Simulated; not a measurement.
## Lattice dynamics of CdS (Hawleyite, F-43m)

Aim: the vibrations of CdS (Hawleyite, F-43m), their spectra, and whether the structure is stable.

Program: an electronic-structure code. Level of theory: DFT PBE, scalar-relativistic, plane waves, PAW; PAW set soft_1. Results are calculated unless marked as measured.

### 1. The starting structure

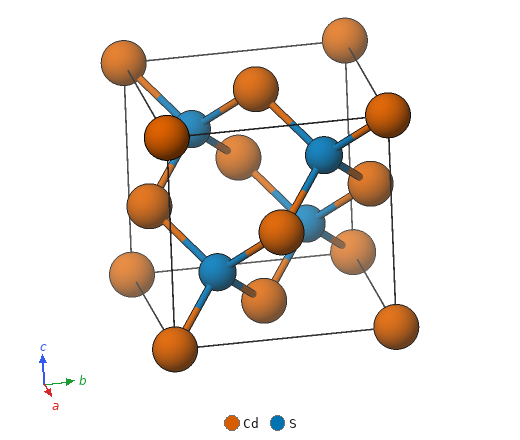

The starting structure, seen slightly off an axis (cadmium orange, sulfur blue). This picture shows the conventional cell, with its axes. Bonds to atoms that aren't drawn are left out. Some periodic images of atoms are drawn too.

### 2. Relaxation

The cell and atoms are relaxed, since residual forces and stress would shift the frequencies.

File input.yaml:

```yaml
crystal:
  lattice:
    - [0.0, 2.9165, 2.9165]
    - [2.9165, 0.0, 2.9165]
    - [2.9165, 2.9165, 0.0]
  atoms:
    - { symbol: Cd, position: [0.0, 0.0, 0.0] }
    - { symbol: S, position: [0.25, 0.25, 0.25] }
kpoints:
  mp_grid: { grid: [8, 8, 8] }
hamiltonian:
  xc: pbe
  pseudopotentials: { kind: paw, paw: { folder: soft_1 } }
scf:
  occupations: { method: gaussian, width: 0.02 }
output:
  forces: true
  stress: true
  eigenvalues: true
relax:
  adjacent_minimum: "off"
  f_tol: 0.005
  max_steps: 80
  cell: { stress_tol: 0.05 }
```

Run with:

```console
dft run input.yaml --threads 4 --pin off --max-ram 7168MiB --backend cpu --events-out ev --progress --plain --runs-dir out
```

Numbers of over 12 decimals in the logs are rounded to 6 here.

What it wrote:

```text
Engine: dft, x86_64-unknown-linux-gnu
Pseudopotentials: kind: paw
Pseudopotential: Cd, paw, valence charge 20, recommended cutoff 420 eV (normal), soft_1/Cd.paw
Pseudopotential: S, paw, valence charge 6, recommended cutoff 420 eV (normal), soft_1/S.paw
Functional definition: PBE
  parameter kappa = 0.804
  parameter beta = 0.066725
  exchange = pbe_x(kappa = kappa, mu = beta*pi^2/3)
  correlation = pbe_c(beta = beta)
Crystal: 2 atoms, lattice volume = 49.615 Å³
Basis set: ecut = 420 eV, 941 PW (Γ), exchange–correlation on 60×60×60 points (8 copies of the dense FFT grid, shifted against one another)
Bands: 17, of which v1, the nominal top of the filled ones, is band 13 counted from 1 (12 counted from 0)
Symmetry: 24 space group operations
Space group: F-43m (ITA 216), of the structure as read, at distance tolerance 3.7e-5 Å
k-points: 29 of 512 (time reversal used)
Non-local potential: Cd, projectors of the file, l = 0: 3, l = 1: 2, l = 2: 2, l = 3: 1
Non-local potential: S, projectors of the file, l = 0: 2, l = 1: 2, l = 2: 1
PAW form: soft (Blöchl's): semilocal exchange-correlation on the pseudo side does not see the compensation charge
PAW one-centre angular grid: Cd, 590 points (default); XC on 64 Gauss nodes
PAW one-centre angular grid: S, 110 points (default); XC on 64 Gauss nodes
Initial density: superposition of atomic densities (chi_scale 0.1, normalization cell, long waves kept (reshape's long-wave potential 0.00 eV rms))
Initial wavefunctions: pseudopotential atomic-orbital guess
Functional: x = pbe(κ = 0.804, μ = 0.219515), c = pbe(β = 0.066725)
SCF iter   1: F=—  HF=-9157.955675 eV  |F-HF|=—  |Δ(HF+E_count)|=         —  Δρ=2.84e-2  dr2=3.52e-1  ethr=3.10e-3  ⟨swp⟩=5.6  Hψ=2713  notcnv=0
preconditioner: auto → none  [insulator: Δε(μ)=1.365 eV  Ē_g=12.600 eV  σ=0.020 eV  W_gap=1.00  n_scr=14 (ndim 8)  ℏωp=22.4 eV  f_vac=0.063  D(μ)=0.00/eV (n_scr^D=0)  ε∞_Penn≈4.2]
SCF iter   2: F=—  HF=-9157.876746 eV  |F-HF|=—  |Δ(HF+E_count)|=   7.89e-2  Δρ=1.18e-2  dr2=3.39e-2  ethr=1.35e-3  ⟨swp⟩=2.2  Hψ=1086  notcnv=0
SCF iter   3: F=—  HF=-9157.878035 eV  |F-HF|=—  |Δ(HF+E_count)|=   1.29e-3  Δρ=5.01e-3  dr2=6.27e-3  ethr=1.30e-4  ⟨swp⟩=3.0  Hψ=813  notcnv=0
SCF iter   4: F=—  HF=-9157.879250 eV  |F-HF|=—  |Δ(HF+E_count)|=   1.22e-3  Δρ=8.79e-4  dr2=4.69e-4  ethr=2.41e-5  ⟨swp⟩=3.0  Hψ=922  notcnv=0
SCF iter   5: F=—  HF=-9157.879086 eV  |F-HF|=—  |Δ(HF+E_count)|=   1.64e-4  Δρ=2.17e-4  dr2=8.74e-6  ethr=1.80e-6  ⟨swp⟩=2.0  Hψ=725  notcnv=0
SCF iter   6: F=—  HF=-9157.879096 eV  |F-HF|=—  |Δ(HF+E_count)|=   9.64e-6  Δρ=2.76e-5  dr2=2.91e-7  ethr=3.36e-8  ⟨swp⟩=2.0  Hψ=754  notcnv=0
SCF iter   7: F=-9157.879096 eV  HF=-9157.879096 eV  |F-HF|=1.07e-8  |Δ(HF+E_count)|=   1.44e-7  Δρ=5.71e-6  dr2=1.06e-8  ethr=3.85e-10  ⟨swp⟩=6.5  Hψ=2201  notcnv=0
SCF 1 converged in 7 iterations: F = -9157.879096 eV  dr2 = 1.06e-8
  greatest PAW one-centre occupation: 1.000 electrons in one spin orbital (limit 2), on the Cd atom at site 0 (counted from 0), in its partial waves of l = 0
relax step   1: F+E_penalty+E_count = -9157.87909569 eV  Δ(F+E_penalty+E_count) = +0.000e0 eV  max|allowed force component| = 1.573e-16 eV/Å  Δτ_max = 0.0000 Å  P = +2.866 GPa  Ω = 49.615 Å³  (7 SCF iters, dr2 threshold 1.00e-7 eV, accepted)
Crystal: 2 atoms, lattice volume = 51.927 Å³
Basis set: ecut = 420 eV, 965 PW (Γ), exchange–correlation on 60×60×60 points (8 copies of the dense FFT grid, shifted against one another)
Initial density: handed on by an earlier stage of this run
Initial wavefunctions: those handed on with the density
iter 1 solved again at ethr=4.55e-6 eV; its pass at ethr=3.10e-3 eV (dr2=1.18e-3 eV) is discarded
SCF iter   1: F=—  HF=-9157.899760 eV  |F-HF|=—  |Δ(HF+E_count)|=         —  Δρ=1.32e-3  dr2=1.22e-3  ethr=4.55e-6  ⟨swp⟩=2.1  Hψ=3385  notcnv=0
preconditioner: auto → none  [insulator: Δε(μ)=1.039 eV  Ē_g=12.181 eV  σ=0.020 eV  W_gap=1.00  n_scr=14 (ndim 8)  ℏωp=21.9 eV  f_vac=0.147  D(μ)=0.00/eV (n_scr^D=0)  ε∞_Penn≈4.2]
SCF iter   2: F=—  HF=-9157.899566 eV  |F-HF|=—  |Δ(HF+E_count)|=   1.94e-4  Δρ=4.98e-4  dr2=1.48e-4  ethr=4.55e-6  ⟨swp⟩=2.0  Hψ=793  notcnv=0
SCF iter   3: F=—  HF=-9157.899550 eV  |F-HF|=—  |Δ(HF+E_count)|=   1.60e-5  Δρ=2.84e-4  dr2=3.57e-5  ethr=5.70e-7  ⟨swp⟩=2.1  Hψ=661  notcnv=0
SCF iter   4: F=—  HF=-9157.899558 eV  |F-HF|=—  |Δ(HF+E_count)|=   7.23e-6  Δρ=6.11e-5  dr2=1.50e-6  ethr=1.37e-7  ⟨swp⟩=2.0  Hψ=732  notcnv=0
SCF iter   5: F=-9157.899558 eV  HF=-9157.899558 eV  |F-HF|=1.54e-7  |Δ(HF+E_count)|=   8.57e-8  Δρ=1.84e-5  dr2=1.19e-7  ethr=7.69e-10  ⟨swp⟩=6.7  Hψ=2433  notcnv=0
SCF 2 converged in 5 iterations: F = -9157.899558 eV  dr2 = 1.19e-7
relax step   2: F+E_penalty+E_count = -9157.89955779 eV  Δ(F+E_penalty+E_count) = -2.046e-2 eV  max|allowed force component| = 4.626e-17 eV/Å  Δτ_max = 0.0000 Å  P = +0.138 GPa  Ω = 51.927 Å³  energy of the carried Pulay correction = -3.970e-4 eV  (5 SCF iters, dr2 threshold 2.00e-7 eV, accepted)
Crystal: 2 atoms, lattice volume = 52.050 Å³
iter 1 solved again at ethr=1.87e-8 eV; its pass at ethr=3.10e-3 eV (dr2=4.87e-6 eV) is discarded
SCF iter   1: F=—  HF=-9157.899597 eV  |F-HF|=—  |Δ(HF+E_count)|=         —  Δρ=6.46e-5  dr2=3.00e-6  ethr=1.87e-8  ⟨swp⟩=3.0  Hψ=3161  notcnv=0
preconditioner: auto → none  [insulator: Δε(μ)=1.040 eV  Ē_g=12.168 eV  σ=0.020 eV  W_gap=1.00  n_scr=14 (ndim 8)  ℏωp=21.8 eV  f_vac=0.141  D(μ)=0.00/eV (n_scr^D=0)  ε∞_Penn≈4.2]
SCF iter   2: F=—  HF=-9157.899595 eV  |F-HF|=—  |Δ(HF+E_count)|=   2.70e-6  Δρ=2.80e-5  dr2=4.30e-7  ethr=1.16e-8  ⟨swp⟩=2.0  Hψ=754  notcnv=0
SCF iter   3: F=—  HF=-9157.899595 eV  |F-HF|=—  |Δ(HF+E_count)|=   1.98e-7  Δρ=1.57e-5  dr2=1.17e-7  ethr=1.65e-9  ⟨swp⟩=2.0  Hψ=666  notcnv=0
SCF iter   4: F=-9157.899595 eV  HF=-9157.899595 eV  |F-HF|=2.16e-9  |Δ(HF+E_count)|=   8.80e-8  Δρ=3.88e-6  dr2=5.95e-9  ethr=1.84e-10  ⟨swp⟩=6.0  Hψ=2308  notcnv=0
SCF 3 converged in 4 iterations: F = -9157.899595 eV  dr2 = 5.95e-9
relax step   3: F+E_penalty+E_count = -9157.89959492 eV  Δ(F+E_penalty+E_count) = -3.713e-5 eV  max|allowed force component| = 7.748e-17 eV/Å  Δτ_max = 0.0000 Å  P = +0.012 GPa  Ω = 52.050 Å³  energy of the carried Pulay correction = -4.176e-4 eV  (4 SCF iters, dr2 threshold 4.78e-8 eV, accepted)
Initial wavefunctions: pseudopotential atomic-orbital guess (no wavefunctions were taken with the density)
iter 1 solved again at ethr=1.96e-7 eV; its pass at ethr=3.10e-3 eV (dr2=5.09e-5 eV) is discarded
SCF iter   1: F=—  HF=-9157.899723 eV  |F-HF|=—  |Δ(HF+E_count)|=         —  Δρ=1.39e-4  dr2=7.00e-7  ethr=1.96e-7  ⟨swp⟩=4.1  Hψ=4189  notcnv=0
preconditioner: auto → none  [insulator: Δε(μ)=1.040 eV  Ē_g=12.168 eV  σ=0.020 eV  W_gap=1.00  n_scr=14 (ndim 8)  ℏωp=21.8 eV  f_vac=0.140  D(μ)=0.00/eV (n_scr^D=0)  ε∞_Penn≈4.2]
SCF iter   2: F=—  HF=-9157.899925 eV  |F-HF|=—  |Δ(HF+E_count)|=   2.02e-4  Δρ=6.67e-5  dr2=1.95e-7  ethr=2.69e-9  ⟨swp⟩=2.0  Hψ=870  notcnv=0
SCF iter   3: F=—  HF=-9157.899988 eV  |F-HF|=—  |Δ(HF+E_count)|=   6.28e-5  Δρ=2.22e-5  dr2=4.18e-8  ethr=7.49e-10  ⟨swp⟩=2.0  Hψ=736  notcnv=0
SCF iter   4: F=—  HF=-9157.899995 eV  |F-HF|=—  |Δ(HF+E_count)|=   6.47e-6  Δρ=4.20e-6  dr2=2.01e-9  ethr=1.61e-10  ⟨swp⟩=2.0  Hψ=841  notcnv=0
SCF iter   5: F=—  HF=-9157.899995 eV  |F-HF|=—  |Δ(HF+E_count)|=   2.18e-7  Δρ=1.11e-6  dr2=1.09e-10  ethr=7.75e-12  ⟨swp⟩=2.0  Hψ=754  notcnv=0
SCF iter   6: F=-9157.899995 eV  HF=-9157.899995 eV  |F-HF|=2.00e-11  |Δ(HF+E_count)|=   1.49e-8  Δρ=9.53e-8  dr2=3.18e-12  ethr=1.00e-12  ⟨swp⟩=6.8  Hψ=2268  notcnv=0
SCF 4 converged in 6 iterations: F = -9157.899995 eV  dr2 = 3.18e-12
relax step   4: F+E_penalty+E_count = -9157.89999487 eV  Δ(F+E_penalty+E_count) = -4.000e-4 eV  max|allowed force component| = 9.599e-17 eV/Å  Δτ_max = 0.0000 Å  P = +0.009 GPa  Ω = 52.050 Å³  stress off target by 9.30e-3 GPa  SCF on the basis re-selected at this cell (its energy is not comparable with the rows above)  (6 SCF iters)
basis re-selected at this cell: Δ(F+E_penalty+E_count) = -4.000e-4 eV, ΔP = -0.002 GPa vs the last step (what re-selecting the basis moved, of the pressure what is left beyond the Pulay correction that the steps carried, after the strain that the cell walked since its last selection, with what the two solves' SCF thresholds leave and, on support functions, any second-order correction that the steps lacked; it is no m [...]
SCF converged after 6 iterations
Free energy (F): -9157.899995 eV
Harris-Foulkes:  -9157.899995 eV  (|F-HF|=2.00e-11)
Internal energy: -9157.899995 eV  (E = F + TS)
E sigma→0 (E₀):  -9157.899995 eV
Fermi energy:    6.771939 eV
--- Per-component energies (eV) ---
  E_band       = -520.719125
  E_kinetic    = 545.207759
  E_local      = -4109.851736  (includes V_loc(G=0)·N_el)
  E_nonlocal   = 154.598846
  E_hartree    = 1867.158500
  E_xc         = -245.201997
  E_vxc        = -278.379274  (∫ρ·V_xc dr)
  E_paw        = -4707.674341  (= ΣΔE_a)
  E_vpaw       = -566.612174  (= ΣTr[D̂ρ^β])
  E_aug_tail   = 0.000355  (compensation charges beyond the density's cutoff)
  E_ewald      = -2662.137380
  E_smearing   = -0.000000  (= −TS)
  E_closure    = 0.000000  (closes the sum)
  Σ components = -9157.899995   (vs F -9157.899995, Δ=0.00e0)
--- Forces (eV/Å), atoms counted from 1 ---
  atom   1  Cd     0.00000000    -0.00000000    -0.00000000
  atom   2  S     -0.00000000     0.00000000     0.00000000
  max |Σ_I F_I| component: 9.48e-17 eV/Å
--- Stress (GPa, compression-positive) ---
        0.009299      -0.000000       0.000000
       -0.000000       0.009299       0.000000
        0.000000       0.000000       0.009299
  P = ⅓ Tr σ = 0.0093 GPa (0.093 kbar)
--- Band table (eV; the first three rows and the last of 29) ---
  k-point 0: bands = [... 9 lower, -0.8927, 6.2516, 6.2516, 6.2516, 7.2919, 12.7854, 12.7854, 12.7854]
  k-point 1: bands = [... 9 lower, -0.8936, 5.2592, 6.1409, 6.1409, 8.1248, 12.5124, 12.9709, 12.9709]
  k-point 2: bands = [... 9 lower, -0.8888, 3.8738, 5.8907, 5.8907, 8.9251, 12.4714, 13.2618, 13.2618]
  k-point 28: bands = [... 9 lower, -0.3370, 2.5778, 4.1936, 4.2314, 11.4678, 11.6881, 13.3804, 14.2887]
--- Relaxed structure (3 steps of the walk, 3 accepted, 1 SCFs on fresh bases) ---
  F+E_penalty+E_count = -9157.89999487 eV   max|allowed force component| = 9.599e-17 eV/Å   (the final SCF, on the basis selected at the relaxed cell)
  cell:  # Å, volume = 52.0496 Å³
    - [0, 2.963438, 2.963438]
    - [2.963438, 0, 2.963438]
    - [2.963438, 2.963438, 0]
  atoms:
    - { symbol: Cd, position: [0, 0, 0] }
    - { symbol: S, position: [0.25, 0.25, 0.25] }
```

Wall time 13 s (4 threads of Intel Xeon at 2.50GHz (Skylake/Cascade Lake), shared host); peak memory 0.38 GiB; 25 s of CPU time.

Relaxation path:

```
step  energy less that of the first step (eV)  largest force component (eV/Å)  pressure (GPa)  volume (Å³)
   1                                   0.0000                          0.0000            2.87        49.62
   2                                  -0.0205                          0.0000            0.14        51.93
   3                                  -0.0205                          0.0000            0.01        52.05
  4*                                  -0.0209                          0.0000            0.01        52.05
```

Relaxation steps marked * repeat the geometry before them on a plane-wave basis chosen anew for their cell, so energy and pressure can jump there.

Forces are held to the 24 operations that the run works with; a distortion that breaks them can't arise in this run.

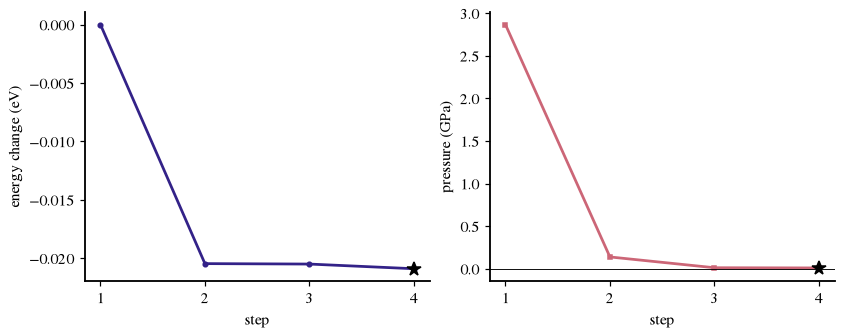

Energy and pressure along the relaxation. Stars mark steps on a basis chosen anew.

```
conventional cell, symmetrised  before  after  change
                         a (Å)   5.833  5.927  +1.6 %
                         b (Å)   5.833  5.927  +1.6 %
                         c (Å)   5.833  5.927  +1.6 %
              volume (Å³/atom)   24.81  26.02  +4.9 %
```

The relaxed structure:

```
Cd S
1.0
     0.00000    2.96344    2.96344
     2.96344    0.00000    2.96344
     2.96344    2.96344    0.00000
Cd S
1 1
Cartesian
  0.0000 0.0000 0.0000
  1.4817 1.4817 1.4817
```

Numbers from this step:

* pressure: 0.009299 GPa
* gap on the k-mesh: 1.040 eV
* volume per atom: 26.02 Å³
* direct gap on mesh: 1.040 eV

In this step the volume went from 24.81 to 26.02 Å³/atom.

### 3. Relaxing to small forces for the phonons

Phonons need a cell at rest on their own settings, so the relaxation is repeated with tight tolerances on forces and stress, using the mesh and the filling of the phonon run that follows.

input.yaml, the sections that differ from step 2:

```yaml
crystal:
  lattice:
    - [0.0, 2.9634375818, 2.9634375818]
    - [2.9634375818, 0.0, 2.9634375818]
    - [2.9634375818, 2.9634375818, 0.0]
  atoms:
    - { symbol: Cd, position: [0.0, 0.0, 0.0] }
    - { symbol: S, position: [0.25, 0.25, 0.25] }
scf:
  occupations: { method: fixed }
relax:
  adjacent_minimum: "off"
  f_tol: 0.001
  max_steps: 60
  cell: { stress_tol: 0.01 }
# kpoints, hamiltonian, output: as in step 2
```

What it wrote:

```text
[...]
Crystal: 2 atoms, lattice volume = 52.050 Å³
Basis set: ecut = 420 eV, 965 PW (Γ), exchange–correlation on 60×60×60 points (8 copies of the dense FFT grid, shifted against one another)
Bands: 17, of which v1, the nominal top of the filled ones, is band 13 counted from 1 (12 counted from 0)
Symmetry: 24 space group operations
[...]
k-points: 29 of 512 (time reversal used)
[...]
k-point 28: bands = [... 9 lower, -0.3370, 2.5778, 4.1936, 4.2314, 11.4678, 11.6881, 13.3804, 14.2887]
--- Relaxed structure (1 steps of the walk, 1 accepted, 1 SCFs on fresh bases) ---
[...]
cell:  # Å, volume = 52.0496 Å³
    - [0.0, 2.9634375818, 2.9634375818]
    - [2.9634375818, 0.0, 2.9634375818]
    - [2.9634375818, 2.9634375818, 0.0]
  atoms:
    - { symbol: Cd, position: [0.0, 0.0, 0.0] }
    - { symbol: S, position: [0.25, 0.25, 0.25] }
[key lines of the parts left out:]
SCF converged after 7 iterations
Free energy (F): -9157.899995 eV
Fermi energy:    6.251583 eV
P = ⅓ Tr σ = 0.0093 GPa (0.093 kbar)
```

Wall time 13 s (4 threads); peak memory 0.37 GiB.

Little changed from the start: no atom moved by 0.005 Å and no cell edge by 0.1 %.

Numbers from this step:

* pressure: 0.009302 GPa

The forces vanish by symmetry and the pressure is 0.009 GPa, within the tolerances set. The cell now holds 26.02 Å³/atom.

(Continued in part 2 of 2.)

[Logs are printed without paths, hosts, clocks, repeated set-up lines and the standing remarks that a program may print on its own settings, such as how far it seeks lower states.]

[Hosts, paths, dates, database ids (printed as entryN), source tags and the programs' standing remarks are cut or masked in the printed files.]
